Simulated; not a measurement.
**Geometry relaxation, with input and output: ZnO (part 1 of 3)**

ZnO (P1, 36 atoms in the cell), computed with DFT PBE, scalar-relativistic, plane waves, PAW, no spin polarisation.

The structure derives from a Materials Project entry. It belongs to a series of runs on one base structure; here: the perfect supercell shaken and relaxed.

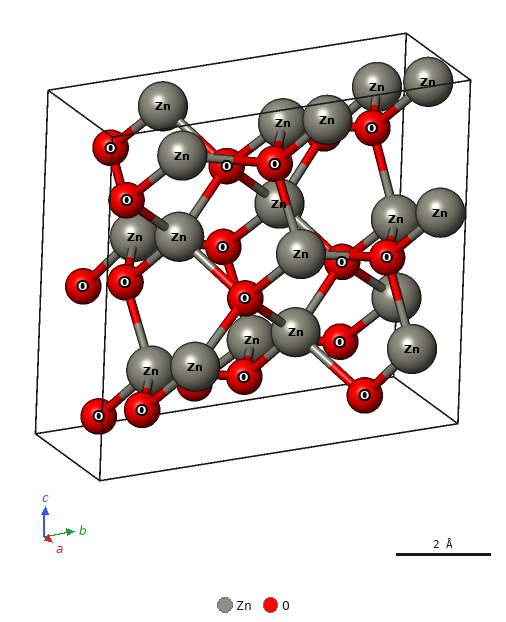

*The starting structure (ball-and-stick view of the cell of the calculation, seen slightly off an axis). An atom can appear more than once, as a periodic image.*

Near neighbours in the periodic cell (some may lie outside the picture): Zn has 4 O at 1.89 to 2.15 Å; O has 4 Zn at 1.89 to 2.15 Å.

**Results in brief**

- outcome: converged
- space group (tolerance 0.01 Å): P1 (1) → P6₃mc (186)
- electrons treated: 324
- free energy: −69963.2528 eV
- Fermi energy: 7.592 eV
- gap on the k-point mesh: 1.98 eV
- final volume: 443.69 Å³
- largest force (length of the vector) at the end: 0.012 eV/Å
- final cell: a = 7.764 Å, b = 7.764 Å, c = 7.764 Å, α = 78.63°, β = 78.63°, γ = 78.63°
- hardware: 8 threads of Intel Xeon @ 2.50GHz (Skylake/Cascade Lake), 189 GiB of memory available, shared host
- wall time: 65 s (CPU time 7.2 min)
- peak memory: 1.9 GiB

**Input**
```yaml
crystal:
  lattice:
    - [4.9190812485, -2.8400328831, -5.2931776347]
    - [-4.9190812486, -2.840032883, -5.2931776347]
    - [1.0e-10, 5.680065766, -5.2931776347]
  atoms:
    - { symbol: Zn, position: [0.277818448, 0.2726528039, 0.945928949] }
    - { symbol: Zn, position: [0.9454658061, 0.266247245, 0.2800490875] }
    - { symbol: Zn, position: [0.6147440068, 0.9527064354, 0.9502002976] }
    - { symbol: Zn, position: [0.6154756235, 0.2691623914, 0.6129263011] }
    - { symbol: Zn, position: [0.2803306101, 0.9477299638, 0.2773000465] }
    - { symbol: Zn, position: [0.9523000848, 0.6105746832, 0.9424407283] }
    - { symbol: Zn, position: [0.9422380244, 0.9392942015, 0.6164339969] }
    - { symbol: Zn, position: [0.608957115, 0.6070956502, 0.2782619547] }
    - { symbol: Zn, position: [0.2771346454, 0.6101078184, 0.6065262119] }
    - { symbol: Zn, position: [0.2223735597, 0.556484107, 0.2111010062] }
    - { symbol: Zn, position: [0.8951406031, 0.5613756668, 0.5523173601] }
    - { symbol: Zn, position: [0.5672849313, 0.2135076341, 0.2262434416] }
    - { symbol: Zn, position: [0.5430235131, 0.562527508, 0.8846982589] }
    - { symbol: Zn, position: [0.2121820159, 0.2194107984, 0.5658578185] }
    - { symbol: Zn, position: [0.8826622778, 0.8851265632, 0.2205728172] }
    - { symbol: Zn, position: [0.8915420683, 0.2184209817, 0.8952648812] }
    - { symbol: Zn, position: [0.5557384272, 0.8871343763, 0.5526121918] }
    - { symbol: Zn, position: [0.2217718273, 0.8823160751, 0.8933564958] }
    - { symbol: O, position: [0.1457273656, 0.1545085087, 0.8268132168] }
    - { symbol: O, position: [0.8146186273, 0.1462078988, 0.1566327813] }
    - { symbol: O, position: [0.4878555629, 0.8242490455, 0.8199825225] }
    - { symbol: O, position: [0.4808554409, 0.1480530554, 0.4821406789] }
    - { symbol: O, position: [0.154026816, 0.8179640328, 0.1534106271] }
    - { symbol: O, position: [0.8268760784, 0.4905120044, 0.8178025397] }
    - { symbol: O, position: [0.8162663231, 0.8178632238, 0.4888594132] }
    - { symbol: O, position: [0.4829361407, 0.4911266249, 0.1507408242] }
    - { symbol: O, position: [0.1523704669, 0.4800138126, 0.4850120037] }
    - { symbol: O, position: [0.0994230239, 0.4231554223, 0.0905033078] }
    - { symbol: O, position: [0.7608940705, 0.4342480638, 0.425902207] }
    - { symbol: O, position: [0.4282310928, 0.0966590754, 0.093045481] }
    - { symbol: O, position: [0.4255302526, 0.4307479675, 0.7657745871] }
    - { symbol: O, position: [0.0954369772, 0.1012773558, 0.4254576258] }
    - { symbol: O, position: [0.7669405265, 0.7786846519, 0.0873082858] }
    - { symbol: O, position: [0.7630354934, 0.0901705542, 0.7689818034] }
    - { symbol: O, position: [0.4311921943, 0.7636730501, 0.4326274966] }
    - { symbol: O, position: [0.0970083232, 0.7613054566, 0.7611522082] }
basis:
  ecutwfc: 420
  xc_grid: 2
kpoints:
  mp_grid: { grid: [2, 2, 2], shift: [0.5, 0.5, 0.5] }
hamiltonian:
  xc: pbe
scf:
  occupations: { method: gaussian, width: 0.02 }
output:
  forces: true
  stress: false
  eigenvalues: true
relax:
  adjacent_minimum: "off"
  f_tol: 0.03
  max_steps: 25
```

Run as:
```bash
dft run input.yaml --threads 8 --pin off --max-ram 16384MiB --backend cpu --events-out ev --progress --plain --runs-dir out
```

**Log**
```
Engine: dft, x86_64-unknown-linux-gnu
Pseudopotentials: kind: paw
Pseudopotential: Zn, paw, valence charge 12, recommended cutoff 420 eV (normal), Zn.paw
Pseudopotential: O, paw, valence charge 6, recommended cutoff 420 eV (normal), O.paw
Functional definition: PBE
  parameter kappa = 0.804
  parameter beta = 0.06672455060314922
  exchange = pbe_x(kappa = kappa, mu = beta*pi^2/3)
  correlation = pbe_c(beta = beta)
Crystal: 36 atoms, lattice volume = 443.685 Å³
Basis set: ecut = 420 eV, 8645 PW (Γ), exchange–correlation on 108×108×108 points (8 copies of the dense FFT grid, shifted against one another)
Bands: 198, of which v1, the nominal top of the filled ones, is band 162 counted from 1 (161 counted from 0)
Symmetry: 1 space group operations
Space group: P1 (ITA 1), of the structure as read, at distance tolerance 7.6e-5 Å
k-points: 4 of 8 (time reversal used)
Non-local potential: Zn, projectors of the file, l = 0: 2, l = 1: 2, l = 2: 3, l = 3: 1
Non-local potential: O, projectors of the file, l = 0: 2, l = 1: 2, l = 2: 1
PAW form: soft (Blöchl's): semilocal exchange-correlation on the pseudo side does not see the compensation charge
PAW one-centre angular grid: Zn, 590 points (default); XC on 64 Gauss nodes
PAW one-centre angular grid: O, 110 points (default); XC on 64 Gauss nodes
Initial density: superposition of atomic densities (neutral atoms: chi_scale 0, normalization atom), corrected by the library's trained network
Initial wavefunctions: pseudopotential atomic-orbital guess
Functional: x = pbe(κ = 0.804, μ = 0.2195149727645171), c = pbe(β = 0.06672455060314922)
SCF iter   1: F=—  HF=-69962.482302 eV  |F-HF|=—  |Δ(HF+E_count)|=         —  Δρ=8.19e-4  dr2=2.12e-3  ethr=1.77e-3  ⟨swp⟩=5.8  Hψ=2776  notcnv=0  defer=10
preconditioner: auto → Resta (q_TF=auto, 2.589 Å⁻¹)  ε∞=7.5  [insulator: Δε(μ)=1.960 eV  Ē_g=12.411 eV  σ=0.020 eV  W_gap=1.00  n_scr=130 (ndim 8)  ℏωp=31.7 eV  f_vac=0.041  D(μ)=0.00/eV (n_scr^D=0)  ε∞_Penn≈7.5]
SCF iter   2: F=—  HF=-69962.497043 eV  |F-HF|=—  |Δ(HF+E_count)|=   1.47e-2  Δρ=4.99e-4  dr2=6.11e-4  ethr=6.55e-7  ⟨swp⟩=3.0  Hψ=1970  notcnv=0  defer=121
SCF iter   3: F=—  HF=-69962.497686 eV  |F-HF|=—  |Δ(HF+E_count)|=   6.43e-4  Δρ=2.78e-4  dr2=2.84e-4  ethr=1.89e-7  ⟨swp⟩=2.0  Hψ=1246  notcnv=0  defer=121
SCF iter   4: F=—  HF=-69962.498045 eV  |F-HF|=—  |Δ(HF+E_count)|=   3.59e-4  Δρ=8.58e-5  dr2=4.43e-5  ethr=8.76e-8  ⟨swp⟩=2.0  Hψ=1318  notcnv=0  defer=121
iter 5 did not close the SCF: its close was put off for the readings that it lacked (scf_convergence_deferred on its scf_iter line)
SCF iter   5: F=-69962.498046 eV  HF=-69962.498049 eV  |F-HF|=3.02e-6  |Δ(HF+E_count)|=   3.91e-6  Δρ=4.09e-5  dr2=9.24e-6  ethr=1.37e-8  ⟨swp⟩=2.0  Hψ=1319  notcnv=0  defer=121
SCF iter   6: F=-69962.498049 eV  HF=-69962.498050 eV  |F-HF|=4.90e-7  |Δ(HF+E_count)|=   1.01e-6  Δρ=2.14e-5  dr2=3.11e-6  ethr=2.85e-9  ⟨swp⟩=8.2  Hψ=3888  notcnv=0
SCF 1 converged in 6 iterations: F = -69962.498049 eV  dr2 = 3.11e-6
  greatest PAW one-centre occupation: 0.987 electrons in one spin orbital (limit 2), on the Zn atom at site 1 (counted from 0), in its partial waves of l = 2
relax step   1: F+E_penalty+E_count = -69962.49804917 eV  Δ(F+E_penalty+E_count) = +0.000e0 eV  max|allowed force component| = 1.397e0 eV/Å  Δτ_max = 0.0000 Å  (6 SCF iters, dr2 threshold 2.25e-5 eV, accepted)
Initial density: handed on by an earlier stage of this run
Initial wavefunctions: those handed on with the density
iter 1 solved again at ethr=1.90e-5 eV; its pass at ethr=3.10e-3 eV (dr2=6.16e-2 eV) is discarded
SCF iter   1: F=—  HF=-69962.950715 eV  |F-HF|=—  |Δ(HF+E_count)|=         —  Δρ=5.64e-3  dr2=6.34e-2  ethr=1.90e-5  ⟨swp⟩=2.0  Hψ=2309  notcnv=0  defer=121
preconditioner: auto → Resta (q_TF=auto, 2.589 Å⁻¹)  ε∞=7.5  [insulator: Δε(μ)=1.979 eV  Ē_g=12.422 eV  σ=0.020 eV  W_gap=1.00  n_scr=130 (ndim 8)  ℏωp=31.7 eV  f_vac=0.041  D(μ)=0.00/eV (n_scr^D=0)  ε∞_Penn≈7.5]
SCF iter   2: F=—  HF=-69962.930163 eV  |F-HF|=—  |Δ(HF+E_count)|=   2.06e-2  Δρ=2.75e-3  dr2=1.52e-2  ethr=1.90e-5  ⟨swp⟩=3.0  Hψ=1270  notcnv=0  defer=121
SCF iter   3: F=—  HF=-69962.925865 eV  |F-HF|=—  |Δ(HF+E_count)|=   4.30e-3  Δρ=7.59e-4  dr2=2.08e-3  ethr=4.70e-6  ⟨swp⟩=2.0  Hψ=1270  notcnv=0  defer=121
SCF iter   4: F=—  HF=-69962.925482 eV  |F-HF|=—  |Δ(HF+E_count)|=   3.83e-4  Δρ=2.23e-4  dr2=3.47e-4  ethr=6.41e-7  ⟨swp⟩=2.0  Hψ=1318  notcnv=0  defer=121
SCF iter   5: F=—  HF=-69962.925533 eV  |F-HF|=—  |Δ(HF+E_count)|=   5.10e-5  Δρ=1.40e-4  dr2=9.52e-5  ethr=3.09e-8  ⟨swp⟩=8.8  Hψ=4035  notcnv=0
SCF iter   6: F=-69962.925501 eV  HF=-69962.925509 eV  |F-HF|=7.64e-6  |Δ(HF+E_count)|=   2.43e-5  Δρ=5.23e-5  dr2=1.76e-5  ethr=2.94e-8  ⟨swp⟩=6.2  Hψ=3279  notcnv=0
SCF 2 converged in 6 iterations: F = -69962.925501 eV  dr2 = 1.76e-5
relax step   2: F+E_penalty+E_count = -69962.92550148 eV  Δ(F+E_penalty+E_count) = -4.275e-1 eV  max|allowed force component| = 9.095e-1 eV/Å  Δτ_max = 0.0584 Å  (6 SCF iters, dr2 threshold 1.00e-4 eV, accepted)
SCF iter   1: F=—  HF=-69963.361393 eV  |F-HF|=—  |Δ(HF+E_count)|=         —  Δρ=1.06e-2  dr2=2.38e-1  ethr=5.09e-4  ⟨swp⟩=4.0  Hψ=1879  notcnv=0  defer=121
preconditioner: auto → Resta (q_TF=auto, 2.589 Å⁻¹)  ε∞=7.5  [insulator: Δε(μ)=1.986 eV  Ē_g=12.428 eV  σ=0.020 eV  W_gap=1.00  n_scr=130 (ndim 8)  ℏωp=31.7 eV  f_vac=0.041  D(μ)=0.00/eV (n_scr^D=0)  ε∞_Penn≈7.5]
SCF iter   2: F=—  HF=-69963.271202 eV  |F-HF|=—  |Δ(HF+E_count)|=   9.02e-2  Δρ=5.01e-3  dr2=5.47e-2  ethr=7.35e-5  ⟨swp⟩=3.0  Hψ=1503  notcnv=0  defer=121
SCF iter   3: F=—  HF=-69963.252878 eV  |F-HF|=—  |Δ(HF+E_count)|=   1.83e-2  Δρ=1.17e-3  dr2=4.38e-3  ethr=1.69e-5  ⟨swp⟩=2.0  Hψ=1270  notcnv=0  defer=121
SCF iter   4: F=—  HF=-69963.252532 eV  |F-HF|=—  |Δ(HF+E_count)|=   3.46e-4  Δρ=3.66e-4  dr2=6.17e-4  ethr=1.35e-6  ⟨swp⟩=2.0  Hψ=1300  notcnv=0  defer=121
SCF iter   5: F=—  HF=-69963.252792 eV  |F-HF|=—  |Δ(HF+E_count)|=   2.60e-4  Δρ=1.84e-4  dr2=1.83e-4  ethr=1.90e-7  ⟨swp⟩=2.0  Hψ=1247  notcnv=0  defer=121
SCF iter   6: F=-69963.252755 eV  HF=-69963.252773 eV  |F-HF|=1.80e-5  |Δ(HF+E_count)|=   1.91e-5  Δρ=7.72e-5  dr2=3.98e-5  ethr=1.60e-8  ⟨swp⟩=9.0  Hψ=4174  notcnv=0
SCF 3 converged in 6 iterations: F = -69963.252755 eV  dr2 = 3.98e-5
  greatest PAW one-centre occupation: 0.987 electrons in one spin orbital (limit 2), on the Zn atom at site 4 (counted from 0), in its partial waves of l = 2
relax step   3: F+E_penalty+E_count = -69963.25275481 eV  Δ(F+E_penalty+E_count) = -3.273e-1 eV  max|allowed force component| = 1.021e-2 eV/Å  Δτ_max = 0.0814 Å  (6 SCF iters, dr2 threshold 5.17e-5 eV, accepted)
iter 1 solved again at ethr=1.23e-8 eV; its pass at ethr=3.10e-3 eV (dr2=3.98e-5 eV) is discarded
SCF iter   1: F=—  HF=-69963.252691 eV  |F-HF|=—  |Δ(HF+E_count)|=         —  Δρ=7.76e-5  dr2=3.98e-5  ethr=1.23e-8  ⟨swp⟩=1.0  Hψ=1859  notcnv=0
preconditioner: auto → Resta (q_TF=auto, 2.589 Å⁻¹)  ε∞=7.5  [insulator: Δε(μ)=1.981 eV  Ē_g=12.413 eV  σ=0.020 eV  W_gap=1.00  n_scr=130 (ndim 8)  ℏωp=31.7 eV  f_vac=0.042  D(μ)=0.00/eV (n_scr^D=0)  ε∞_Penn≈7.5]
SCF iter   2: F=—  HF=-69963.252771 eV  |F-HF|=—  |Δ(HF+E_count)|=   7.99e-5  Δρ=4.13e-5  dr2=1.79e-5  ethr=1.23e-8  ⟨swp⟩=2.0  Hψ=1247  notcnv=0
SCF iter   3: F=—  HF=-69963.252772 eV  |F-HF|=—  |Δ(HF+E_count)|=   5.96e-7  Δρ=2.83e-5  dr2=8.77e-6  ethr=5.54e-9  ⟨swp⟩=2.0  Hψ=1247  notcnv=0
SCF iter   4: F=—  HF=-69963.252773 eV  |F-HF|=—  |Δ(HF+E_count)|=   1.06e-6  Δρ=1.32e-5  dr2=6.44e-7  ethr=2.71e-9  ⟨swp⟩=2.0  Hψ=1247  notcnv=0
SCF iter   5: F=-69963.252772 eV  HF=-69963.252772 eV  |F-HF|=1.84e-8  |Δ(HF+E_count)|=   1.46e-7  Δρ=3.50e-6  dr2=6.50e-8  ethr=3.09e-11  ⟨swp⟩=5.2  Hψ=3757  notcnv=0
SCF 4 converged in 5 iterations: F = -69963.252772 eV  dr2 = 6.50e-8
relax step   4: F+E_penalty+E_count = -69963.25277249 eV  Δ(F+E_penalty+E_count) = -1.768e-5 eV  max|allowed force component| = 9.896e-3 eV/Å  Δτ_max = 0.0000 Å  (5 SCF iters, accepted)
```

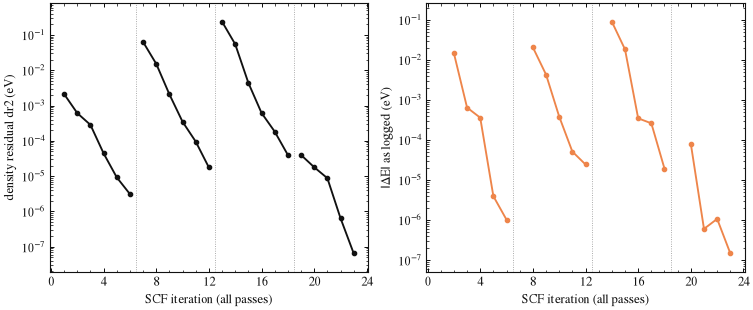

*Convergence of the self-consistent field: density residual dr2 and size of the energy change against the SCF iteration. The dotted lines part the SCF passes of the relaxation: geometry steps, rejected trials and re-solves on a re-selected basis.*

The passes take 6, 6, 6 and 5 iterations.

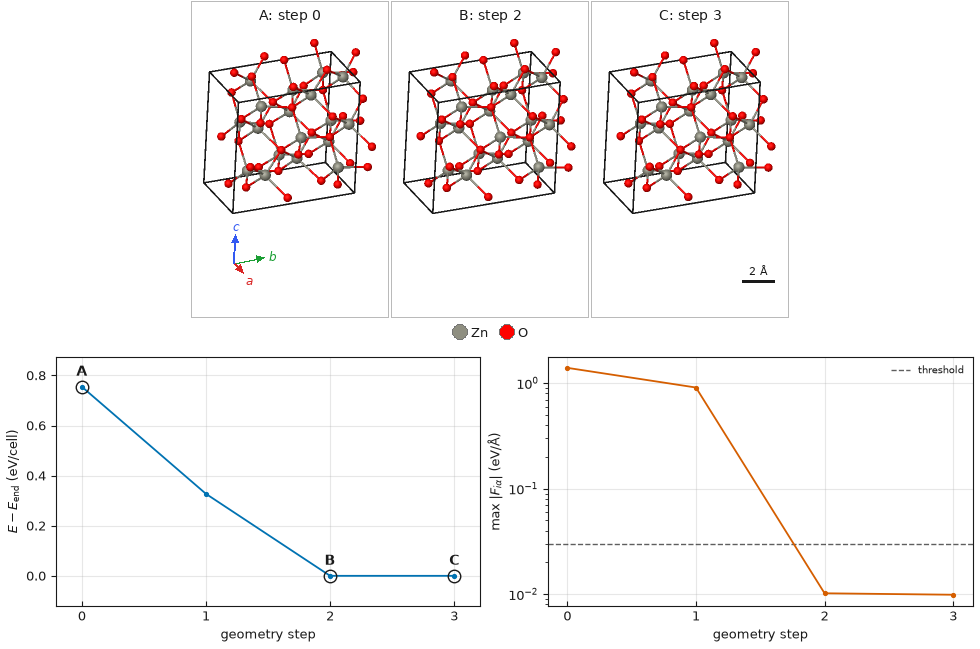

*Frames of the relaxation (ball-and-stick view of the cell of the calculation, with bonded neighbours outside it, seen slightly off an axis) above the curves, on which the letters mark them (the first geometry is step 0 here and step 1 in the log).*

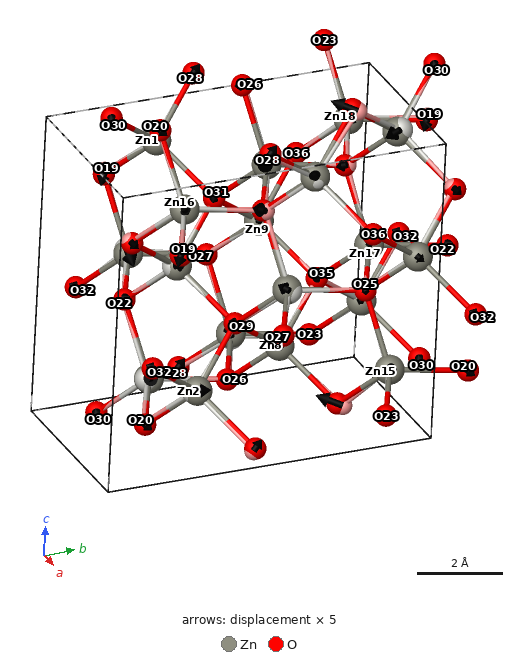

*Start (faint) and end (solid) with the displacements as black arrows, magnified 5 times (ball-and-stick view of the cell of the calculation, with bonded neighbours outside it, seen slightly off an axis).*

Over 3 geometry steps the energy falls by 0.755 eV per cell of the calculation. The largest force component goes from 1.4 to 0.0099 eV/Å. The largest move is that of O33, 0.14 Å. Largest moves by element: O 0.14 Å, Zn 0.11 Å. The lattice vectors keep their values. Distances before and after: Zn13–O24 2.149 → 1.999 Å, Zn12–O26 2.125 → 1.999 Å, Zn12–O20 1.887 → 1.997 Å, Zn2–O32 1.905 → 1.997 Å. Among the angles that change: Zn12–O22–Zn14 116.3° → 110.4°, Zn13–O21–Zn18 104.4° → 110.2°, O21–Zn13–O31 114.6° → 108.8°. The space group (tolerance 0.01 Å) goes from P1 (No. 1) to P6_3mc (No. 186). (Atoms are counted from 1 in the order of the input.)
